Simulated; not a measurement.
# Electron bands of ScAl₃, by element

ScAl₃ (space group Pm3̄m, No. 221), with a = 4.088 Å. A PBE calculation by the program (a plane-wave cutoff of 420 eV and 8 × 8 × 8 k-points). The size of the dots shows how much of each state lies on each element, as shares of the weight projected on atoms.

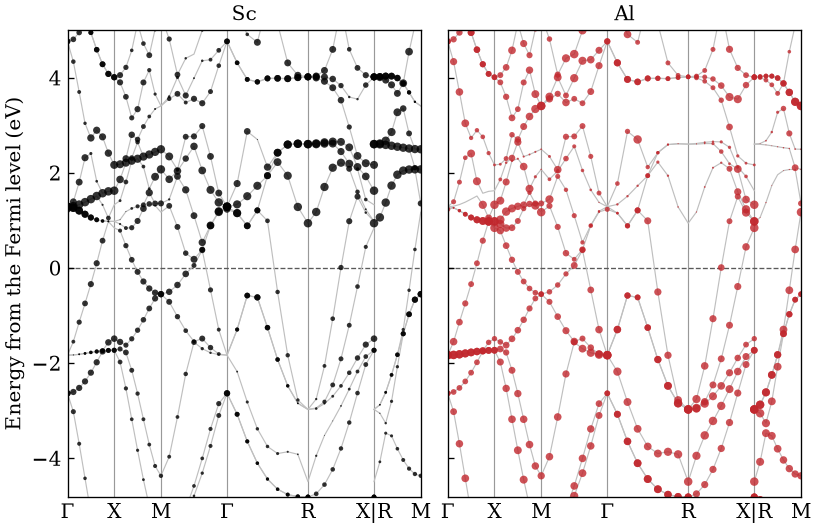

Within 0.3 eV of the Fermi level the states on these lines have 51 % of their weight on Sc and 49 % on Al.

Run time: 6 s on 2 threads of Arm Neoverse V1, shared host (SCF, states at listed k-points, bands and DOS, PBE, ScAl3, 4 atoms, k-mesh 8×8×8, cutoff 420 eV, dense mesh 12×12×12).
